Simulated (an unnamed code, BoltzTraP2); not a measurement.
## SrAlGeH: deformation potentials from strained cells

What does a small strain do to the gap and valleys of SrAlGeH? The cell was relaxed beforehand at this level; its volume lies 7.6 % under that of the starting entry.

Program: the unnamed code. Level of theory: DFT LDA, scalar-relativistic, plane waves, PAW. Results are calculated unless marked as measured.

## (1) The structure

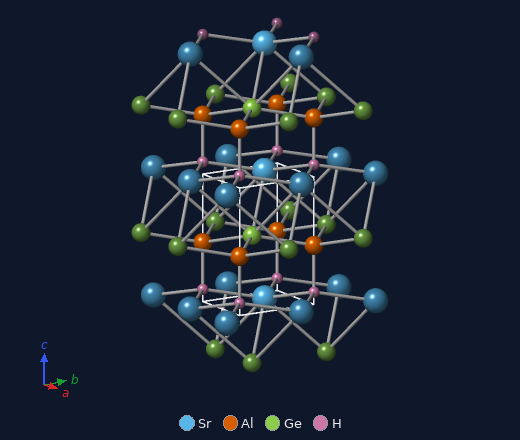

Start, viewed slightly off an axis; strontium blue, aluminium orange, germanium green, hydrogen pink. 1×1×2 cells are drawn. Some periodic images of atoms are drawn too.

## (2) Tighter thresholds

The runs that follow take small differences, which need a base closer to rest than an ordinary relaxation gives.

The input, input.yaml:

```yaml
crystal:
  lattice:
    - [4.1900835809, 0.0, 0.0]
    - [-2.0950417905, 3.628718825, 0.0]
    - [0.0, 0.0, 4.7566158815]
  atoms:
    - { symbol: Sr, position: [0.3333333333, 0.6666666667, 0.0065535984] }
    - { symbol: Al, position: [0.0, 0.0, 0.463637694] }
    - { symbol: Ge, position: [0.6666666667, 0.3333333333, 0.5626131719] }
    - { symbol: H, position: [0.0, 0.0, 0.0963935357] }
kpoints:
  mp_grid: { grid: [12, 12, 8] }
hamiltonian:
  xc: lda
scf:
  occupations: { method: fixed }
output:
  forces: true
  stress: true
  eigenvalues: true
relax:
  adjacent_minimum: "off"
  f_tol: 0.001
  max_steps: 60
  cell: { stress_tol: 0.01 }
```

Launch:

```bash
$ dft run input.yaml --threads 2 --pin off --max-ram 5120MiB --backend cpu --events-out ev --progress --plain --runs-dir out
```

Numbers of over 12 decimals in the logs are rounded to 6 here.

Output:

```text
Engine: dft, x86_64-unknown-linux-gnu
Pseudopotentials: kind: paw
Pseudopotential: Sr, paw, valence charge 10, recommended cutoff 420 eV (normal), Sr.paw
Pseudopotential: Al, paw, valence charge 3, recommended cutoff 420 eV (normal), Al.paw
Pseudopotential: Ge, paw, valence charge 14, recommended cutoff 420 eV (normal), Ge.paw
[...]
cell:  # Å, volume = 72.3097 Å³
    - [4.189704, 2.8864810893991198e-11, 0]
    - [-2.094852, 3.628390, 0]
    - [0.0, 0, 4.756629]
  atoms:
    - { symbol: Sr, position: [0.333333, 0.666667, 0.00655247] }
    - { symbol: Al, position: [0, 0, 0.463593] }
    - { symbol: Ge, position: [0.666667, 0.333333, 0.562710] }
    - { symbol: H, position: [0, 0, 0.096343] }
[key lines of the parts left out:]
SCF converged after 8 iterations
Free energy (F): -8190.862991 eV
Fermi energy:    8.207639 eV
P = ⅓ Tr σ = 0.0022 GPa (0.022 kbar)
```

Wall time 25 s (2 threads of Intel Xeon Platinum 8488C (Sapphire Rapids), shared host); peak memory 0.55 GiB; 49 s of CPU time.

Little changed from the start: no atom moved by 0.005 Å and no cell edge by 0.1 %.

This step gave:

- free energy: -8190.8630 eV
- pressure: 0.002186 GPa
- energy per atom: -2047.7157 eV
- volume per atom: 18.08 Å³
- VBM k: 0, 0, -0.5
- CBM k: 0, -0.5, 0.125
- gap on the ground-state mesh: 0.5410 eV
- direct gap on the ground-state mesh: 1.383 eV

## (3) Effective masses

Central differences along 13 directions give the curvature at each extremum. Two step lengths are used, which the caption names.

The input, input.yaml:

```yaml
crystal:
  lattice:
    - [4.1897043712, 0.0, 0.0]
    - [-2.0948521856, 3.6283904198, 0.0]
    - [0.0, 0.0, 4.7566292737]
  atoms:
    - { symbol: Sr, position: [0.3333333333, 0.6666666667, 0.006552472] }
    - { symbol: Al, position: [0.0, 0.0, 0.4635925064] }
    - { symbol: Ge, position: [0.6666666667, 0.3333333333, 0.5627097303] }
    - { symbol: H, position: [0.0, 0.0, 0.0963432913] }
kpoints:
  mp_grid: { grid: [12, 12, 8] }
hamiltonian:
  xc: lda
scf:
  occupations: { method: gaussian, width: 0.01 }
  n_extra_bands: 10
output:
  eigenvalues: true
  eigenstates:
    kpoints:
      - [0.0, 0.449322799, 0.187042574]
      - [0.005334497, 0.44665555, 0.187042574]
      - [0.0, 0.453942609, 0.187042574]
      - [0.0, 0.449322799, 0.193098903]
      - [0.003772059, 0.450703468, 0.187042574]
      - [0.003772059, 0.44417007, 0.187042574]
      - [0.003772059, 0.447436769, 0.191325045]
      - [0.003772059, 0.447436769, 0.182760103]
      [... 204 more points cut here ...]
checkpoint:
  read: start.run
  write: ck
  compress: false
  write_wavefunctions: false
  write_every: 100000
```

Output:

```text
[...]
Crystal: 4 atoms, lattice volume = 72.310 Å³
Basis set: ecut = 420 eV, 1401 PW (Γ)
Bands: 24, of which v1, the nominal top of the filled ones, is band 14 counted from 1 (13 counted from 0)
Symmetry: 6 space group operations
[...]
k-points: 131 of 1152 (time reversal used)
[...]
--- Band table (eV; the first three rows and the last of 131) ---
  k-point 0: bands = [... 10 lower, 3.5417, 6.7022, 7.3392, 7.3392, 9.4409, 11.2764, 11.2764, 12.6057, ... 6 higher]
  k-point 1: bands = [... 10 lower, 3.2773, 6.9258, 7.3966, 7.3966, 9.5459, 10.8865, 10.8865, 12.3832, ... 6 higher]
  k-point 2: bands = [... 10 lower, 2.7044, 7.4193, 7.5502, 7.5502, 9.7864, 10.3556, 10.3556, 11.6704, ... 6 higher]
  k-point 130: bands = [... 10 lower, 1.9831, 4.1110, 5.1007, 6.8111, 10.4209, 12.1598, 13.3493, 13.3520, ... 6 higher]
[key lines of the parts left out:]
SCF converged after 3 iterations
Free energy (F): -8190.862991 eV
Fermi energy:    8.477984 eV
```

The job ended after 14 s (2 threads; peak memory 0.57 GiB).

This step gave:

```yaml
gap: 0.4663 eV
least_direct_gap_at_the_extrema: 1.427 eV
```

Principal masses from central differences at 0.008 and 0.03 1/Å; none where several bands meet, where no mass tensor could be fitted or where the gap at the point is too small for a parabola. Band extrema:

| band | point | k1 | k2 | k3 | valleys in the zone | degeneracy | E - E_VBM (eV) | direct gap there (eV) | m1 (m_e) | m2 (m_e) | m3 (m_e) | DOS mass of one valley (m_e) | conductivity mass (m_e) | non-parabolicity (1/eV) |
| --- | --- | --- | --- | --- | --- | --- | --- | --- | --- | --- | --- | --- | --- | --- |
| conduction | (0,0.45,0.19) | 0 | 0.4493 | 0.187 | 6 | 1 | 0.4663 | 1.427 | 0.113 | 0.343 | 0.572 | 0.281 | 0.222 | 0.57 |
| conduction | K | 0.3333 | 0.3333 | 0 | 2 | 1 | 0.921 | 1.764 | 0.197 | 0.997 | 0.998 | 0.581 | 0.424 | - |
| conduction | Γ | 0 | 0 | 0 | 1 | 1 | 1.233 | 2.102 | 0.133 | 0.133 | 0.946 | 0.256 | 0.187 | - |
| valence | A | 0 | 0 | -0.5 | 1 | 1 | 0 | 1.536 | 0.328 | 0.479 | 0.483 | 0.423 | 0.416 | - |

The refined gap is 0.466 eV, 75 meV under the value on the ground-state mesh, which misses an extremum.

## (4) Strained cell: uniform, +0.5 %

Uniform scaling of the cell gives the volume potentials and the stiffness against it.

The cell differs from the one that the last finished run ended in (a 4.190 → 4.211 Å, b 4.190 → 4.211 Å, c 4.757 → 4.780 Å).

The input, input.yaml:

```yaml
crystal:
  lattice:
    - [4.210652893, 0.0, 0.0]
    - [-2.1053264465, 3.6465323719, 0.0]
    - [0.0, 0.0, 4.7804124201]
  atoms:
    - { symbol: Sr, position: [0.3333333333, 0.6666666667, 0.006552472] }
    - { symbol: Al, position: [0.0, 0.0, 0.4635925064] }
    - { symbol: Ge, position: [0.6666666667, 0.3333333333, 0.5627097303] }
    - { symbol: H, position: [0.0, 0.0, 0.0963432913] }
kpoints:
  mp_grid: { grid: [9, 9, 6] }
hamiltonian:
  xc: lda
scf:
  occupations: { method: gaussian, width: 0.01 }
  n_extra_bands: 7
output:
  forces: true
  stress: true
  eigenvalues: true
  eigenstates:
    kpoints:
      - [-0.449322799, 0.449322799, -0.187042574]
      - [0.0, -0.449322799, -0.187042574]
      - [-0.449322799, 0.0, 0.187042574]
      - [0.333333333, 0.333333333, 0.0]
      - [0.0, 0.0, 0.5]
  write_potential: true
  volumetric_format: npy
relax:
  adjacent_minimum: "off"
  f_tol: 0.002
  max_steps: 30
```

Output:

```text
[...]
--- Relaxed structure (5 steps of the walk, 4 accepted, 0 SCFs on fresh bases) ---
  F+E_penalty+E_count = -8190.85938330 eV   max|allowed force component| = 1.412e-3 eV/Å
  atoms:
    - { symbol: Sr, position: [0.333333, 0.666667, 0.00593607] }
    - { symbol: Al, position: [0, 0, 0.463281] }
    - { symbol: Ge, position: [0.666667, 0.333333, 0.562389] }
    - { symbol: H, position: [0, 0, 0.097591] }
[key lines of the parts left out:]
SCF converged after 2 iterations
Free energy (F): -8190.859383 eV
Fermi energy:    8.274312 eV
P = ⅓ Tr σ = -0.9006 GPa (-9.006 kbar)
```

It took 16 s on 2 threads; peak memory 0.5 GiB; 32 s of CPU time.

Relaxation path:

| step | energy less that of the first step (eV) | largest force component (eV/Å) |
| --- | --- | --- |
| 1 | 0.0000 | 0.0398 |
| 2 | 0.0000 | 0.0367 |
| 3 | 0.0013 | 0.1225 |
| 4 | -0.0002 | 0.0014 |
| 5 | -0.0002 | 0.0014 |

Relaxation step 3 was tried and not accepted.

The run keeps the 6 symmetry operations that it works with, so distortions that break them were not tested.

The relaxed structure:

```xyz
4
Lattice="4.2107 0.0000 0.0000 -2.1053 3.6465 0.0000 0.0000 0.0000 4.7804" Properties=species:S:1:pos:R:3 pbc="T T T"
Sr    0.0000    2.4310    0.0284
Al    0.0000    0.0000    2.2147
Ge    2.1053    1.2155    2.6885
H     0.0000    0.0000    0.4665
```

From the run's Fermi level; bands 1 to 14 are filled. Levels at the listed points:

| k1 | k2 | k3 | band 12 (eV) | band 13 (eV) | band 14 (eV) | band 15 (eV) | band 16 (eV) | band 17 (eV) |
| --- | --- | --- | --- | --- | --- | --- | --- | --- |
| -0.4493 | 0.4493 | -0.187 | -3.693 | -1.999 | -1.164 | 0.2274 | 2.069 | 3.151 |
| 0 | -0.4493 | -0.187 | -3.693 | -1.999 | -1.164 | 0.2274 | 2.069 | 3.151 |
| -0.4493 | 0 | 0.187 | -3.693 | -1.999 | -1.164 | 0.2274 | 2.069 | 3.151 |
| 0.3333 | 0.3333 | 0 | -4.141 | -2.882 | -1.045 | 0.7164 | 2.567 | 3.502 |
| 0 | 0 | 0.5 | -0.6108 | -0.6108 | -0.2343 | 1.217 | 1.466 | 1.466 |

The pressure is -0.90 GPa.

First to last step the energy falls by 0.000 eV; the largest move, 0.006 Å, is that of H4.

## (5) Strained cell: uniform, -0.5 %

The opposite sign, so that central differences cancel the even orders.

The cell differs from the one that the last finished run ended in (a 4.211 → 4.169 Å, b 4.211 → 4.169 Å, c 4.780 → 4.733 Å).

Changes to input.yaml since step 4:

```diff
@@ -2,5 +2,5 @@
   lattice:
-    - [4.210652893, 0.0, 0.0]
-    - [-2.1053264465, 3.6465323719, 0.0]
-    - [0.0, 0.0, 4.7804124201]
+    - [4.1687558493, 0.0, 0.0]
+    - [-2.0843779247, 3.6102484677, 0.0]
+    - [0.0, 0.0, 4.7328461274]
   atoms:
```

Output:

```text
[...]
Crystal: 4 atoms, lattice volume = 71.230 Å³
Basis set: ecut = 420 eV, 1389 PW (Γ)
Bands: 21, of which v1, the nominal top of the filled ones, is band 14 counted from 1 (13 counted from 0)
Symmetry: 6 space group operations
[...]
k-points: 62 of 486 (time reversal used)
[...]
--- Relaxed structure (4 steps of the walk, 3 accepted, 0 SCFs on fresh bases) ---
  F+E_penalty+E_count = -8190.85928695 eV   max|allowed force component| = 6.046e-4 eV/Å
  atoms:
    - { symbol: Sr, position: [0.333333, 0.666667, 0.00720368] }
    - { symbol: Al, position: [0, 0, 0.464010] }
    - { symbol: Ge, position: [0.666667, 0.333333, 0.562805] }
    - { symbol: H, position: [0, 0, 0.095179] }
[key lines of the parts left out:]
SCF converged after 5 iterations
Free energy (F): -8190.859287 eV
Fermi energy:    8.617711 eV
P = ⅓ Tr σ = 0.9641 GPa (9.641 kbar)
```

Wall time 14 s (2 threads); peak memory 0.49 GiB; 28 s of CPU time.

Relaxation path:

| step | energy less that of the first step (eV) | largest force component (eV/Å) |
| --- | --- | --- |
| 1 | 0.0000 | 0.0397 |
| 2 | 0.0000 | 0.0395 |
| 3 | -0.0001 | 0.0141 |
| 4 | -0.0001 | 0.0006 |

Relaxation step 2 was tried and not accepted.

Forces are held to the 6 operations that the run works with; a distortion that breaks them can't arise in this run.

Final coordinates:

```xyz
4
Lattice="4.1688 0.0000 0.0000 -2.0844 3.6102 0.0000 0.0000 0.0000 4.7328" Properties=species:S:1:pos:R:3 pbc="T T T"
Sr    0.0000    2.4068    0.0341
Al    0.0000    0.0000    2.1961
Ge    2.0844    1.2034    2.6637
H     0.0000    0.0000    0.4505
```

From the run's Fermi level; bands 1 to 14 are filled. Levels at the listed points:

| k1 | k2 | k3 | band 12 (eV) | band 13 (eV) | band 14 (eV) | band 15 (eV) | band 16 (eV) | band 17 (eV) |
| --- | --- | --- | --- | --- | --- | --- | --- | --- |
| -0.4493 | 0.4493 | -0.187 | -3.758 | -2.054 | -1.232 | 0.2315 | 2.105 | 3.177 |
| 0 | -0.4493 | -0.187 | -3.758 | -2.054 | -1.232 | 0.2315 | 2.105 | 3.177 |
| -0.4493 | 0 | 0.187 | -3.758 | -2.054 | -1.232 | 0.2315 | 2.105 | 3.177 |
| 0.3333 | 0.3333 | 0 | -4.255 | -2.919 | -1.115 | 0.6505 | 2.583 | 3.52 |
| 0 | 0 | 0.5 | -0.6373 | -0.6373 | -0.2401 | 1.384 | 1.452 | 1.452 |

The pressure is 0.96 GPa.

## (6) Strained cell: along x, +0.5 %

A stretch along x gives the potentials and stresses for that axis.

The cell differs from the one that the last finished run ended in (a 4.169 → 4.211 Å, b 4.169 → 4.195 Å, c 4.733 → 4.757 Å).

Changes to input.yaml since step 5:

```diff
@@ -2,5 +2,5 @@
   lattice:
-    - [4.1687558493, 0.0, 0.0]
-    - [-2.0843779247, 3.6102484677, 0.0]
-    - [0.0, 0.0, 4.7328461274]
+    - [4.210652893, 0.0, 0.0]
+    - [-2.1053264465, 3.6283904198, 0.0]
+    - [0.0, 0.0, 4.7566292737]
   atoms:
```

Output:

```text
[...]
Crystal: 4 atoms, lattice volume = 72.671 Å³
Basis set: ecut = 420 eV, 1405 PW (Γ)
Bands: 21, of which v1, the nominal top of the filled ones, is band 14 counted from 1 (13 counted from 0)
Symmetry: 2 space group operations
[...]
k-points: 140 of 486 (time reversal used)
[...]
--- Relaxed structure (5 steps of the walk, 4 accepted, 0 SCFs on fresh bases) ---
  F+E_penalty+E_count = -8190.86163476 eV   max|allowed force component| = 1.019e-4 eV/Å
  atoms:
    - { symbol: Sr, position: [0.333695, 0.667391, 0.00651384] }
    - { symbol: Al, position: [-3.74773066176032e-5, -7.495461323520644e-5, 0.463781] }
    - { symbol: Ge, position: [0.666268, 0.332537, 0.562456] }
    - { symbol: H, position: [7.385034664064516e-5, 0.000147701, 0.096447] }
[key lines of the parts left out:]
SCF converged after 3 iterations
Free energy (F): -8190.861635 eV
Fermi energy:    8.377861 eV
P = ⅓ Tr σ = -0.3639 GPa (-3.639 kbar)
```

Run time: 36 s. Hardware: 2 threads; peak memory 0.59 GiB; 71 s of CPU time.

Hardly anything moved in the relaxation; the energy changed by under 0.2 meV an atom.

From the run's Fermi level; bands 1 to 14 are filled. Levels at the listed points:

| k1 | k2 | k3 | band 12 (eV) | band 13 (eV) | band 14 (eV) | band 15 (eV) | band 16 (eV) | band 17 (eV) |
| --- | --- | --- | --- | --- | --- | --- | --- | --- |
| -0.4493 | 0.4493 | -0.187 | -3.7 | -2 | -1.174 | 0.2456 | 2.099 | 3.178 |
| 0 | -0.4493 | -0.187 | -3.696 | -2.042 | -1.17 | 0.2115 | 2.103 | 3.154 |
| -0.4493 | 0 | 0.187 | -3.7 | -2 | -1.174 | 0.2456 | 2.099 | 3.178 |
| 0.3333 | 0.3333 | 0 | -4.17 | -2.873 | -1.05 | 0.7055 | 2.592 | 3.504 |
| 0 | 0 | 0.5 | -0.6329 | -0.6032 | -0.2213 | 1.257 | 1.446 | 1.482 |

## (7) Strained cell: along x, -0.5 %

The opposite sign, so that central differences cancel the even orders.

The cell differs from the one that the last finished run ended in (a 4.211 → 4.169 Å, b 4.195 → 4.184 Å, γ 120.1 → 119.9°).

Changes to input.yaml since step 6:

```diff
@@ -2,4 +2,4 @@
   lattice:
-    - [4.210652893, 0.0, 0.0]
-    - [-2.1053264465, 3.6283904198, 0.0]
+    - [4.1687558493, 0.0, 0.0]
+    - [-2.0843779247, 3.6283904198, 0.0]
     - [0.0, 0.0, 4.7566292737]
```

Output:

```text
[...]
Crystal: 4 atoms, lattice volume = 71.948 Å³
Basis set: ecut = 420 eV, 1393 PW (Γ)
Bands: 21, of which v1, the nominal top of the filled ones, is band 14 counted from 1 (13 counted from 0)
Symmetry: 2 space group operations
[...]
k-points: 140 of 486 (time reversal used)
[...]
--- Relaxed structure (5 steps of the walk, 4 accepted, 0 SCFs on fresh bases) ---
  F+E_penalty+E_count = -8190.86158659 eV   max|allowed force component| = 4.755e-4 eV/Å
  atoms:
    - { symbol: Sr, position: [0.332959, 0.665918, 0.00658807] }
    - { symbol: Al, position: [2.2892695706499622e-5, 4.5785391412999244e-5, 0.463463] }
    - { symbol: Ge, position: [0.667066, 0.334132, 0.562806] }
    - { symbol: H, position: [-4.7960026423883536e-5, -9.592005284776707e-5, 0.096340] }
[key lines of the parts left out:]
SCF converged after 2 iterations
Free energy (F): -8190.861587 eV
Fermi energy:    8.495523 eV
P = ⅓ Tr σ = 0.3769 GPa (3.769 kbar)
```

It took 33 s on 2 threads; peak memory 0.59 GiB.

No atom moved by 0.005 Å in the relaxation.

From the run's Fermi level; bands 1 to 14 are filled. Levels at the listed points:

| k1 | k2 | k3 | band 12 (eV) | band 13 (eV) | band 14 (eV) | band 15 (eV) | band 16 (eV) | band 17 (eV) |
| --- | --- | --- | --- | --- | --- | --- | --- | --- |
| -0.4493 | 0.4493 | -0.187 | -3.735 | -2.037 | -1.205 | 0.2291 | 2.091 | 3.165 |
| 0 | -0.4493 | -0.187 | -3.739 | -1.994 | -1.209 | 0.2627 | 2.087 | 3.191 |
| -0.4493 | 0 | 0.187 | -3.735 | -2.037 | -1.205 | 0.2291 | 2.091 | 3.165 |
| 0.3333 | 0.3333 | 0 | -4.208 | -2.913 | -1.094 | 0.6791 | 2.574 | 3.534 |
| 0 | 0 | 0.5 | -0.6291 | -0.5977 | -0.2372 | 1.338 | 1.473 | 1.49 |

## (8) Strained cell: along z, +0.5 %

A stretch along z gives the potentials and stresses for that axis.

The cell differs from the one that the last finished run ended in (a 4.169 → 4.190 Å, c 4.757 → 4.780 Å; other edges change by under 0.2 %).

Changes to input.yaml since step 7:

```diff
@@ -2,5 +2,5 @@
   lattice:
-    - [4.1687558493, 0.0, 0.0]
-    - [-2.0843779247, 3.6283904198, 0.0]
-    - [0.0, 0.0, 4.7566292737]
+    - [4.1897043712, 0.0, 0.0]
+    - [-2.0948521856, 3.6283904198, 0.0]
+    - [0.0, 0.0, 4.7804124201]
   atoms:
```

Output:

```text
[...]
Crystal: 4 atoms, lattice volume = 72.671 Å³
Basis set: ecut = 420 eV, 1413 PW (Γ)
Bands: 21, of which v1, the nominal top of the filled ones, is band 14 counted from 1 (13 counted from 0)
Symmetry: 6 space group operations
[...]
k-points: 62 of 486 (time reversal used)
[...]
--- Relaxed structure (7 steps of the walk, 5 accepted, 0 SCFs on fresh bases) ---
  F+E_penalty+E_count = -8190.86209239 eV   max|allowed force component| = 3.987e-4 eV/Å
  atoms:
    - { symbol: Sr, position: [0.333333, 0.666667, 0.00598187] }
    - { symbol: Al, position: [-1.0911026982673817e-19, 0, 0.462953] }
    - { symbol: Ge, position: [0.666667, 0.333333, 0.562804] }
    - { symbol: H, position: [1.9043390622760724e-19, 0, 0.097459] }
[key lines of the parts left out:]
SCF converged after 4 iterations
Free energy (F): -8190.862092 eV
Fermi energy:    8.385618 eV
P = ⅓ Tr σ = -0.1894 GPa (-1.894 kbar)
```

Wall time 22 s (2 threads); peak memory 0.49 GiB; 43 s of CPU time.

From the run's Fermi level; bands 1 to 14 are filled. Levels at the listed points:

| k1 | k2 | k3 | band 12 (eV) | band 13 (eV) | band 14 (eV) | band 15 (eV) | band 16 (eV) | band 17 (eV) |
| --- | --- | --- | --- | --- | --- | --- | --- | --- |
| -0.4493 | 0.4493 | -0.187 | -3.725 | -2.003 | -1.193 | 0.2386 | 2.063 | 3.16 |
| 0 | -0.4493 | -0.187 | -3.725 | -2.003 | -1.193 | 0.2386 | 2.063 | 3.16 |
| -0.4493 | 0 | 0.187 | -3.725 | -2.003 | -1.193 | 0.2386 | 2.063 | 3.16 |
| 0.3333 | 0.3333 | 0 | -4.173 | -2.917 | -1.084 | 0.6957 | 2.554 | 3.537 |
| 0 | 0 | 0.5 | -0.6009 | -0.6009 | -0.2447 | 1.308 | 1.486 | 1.486 |

(Continued in part 2 of 2.)

[Launcher and loader lines and one remark on files are left out of these logs.]

[Logs are printed without paths, hosts, clocks, repeated set-up lines and the standing remarks that a program may print on its own settings, such as how far it seeks lower states.]

[Hosts, paths, dates, database ids (printed as entryN), source tags and the programs' standing remarks are cut or masked in the printed files.]
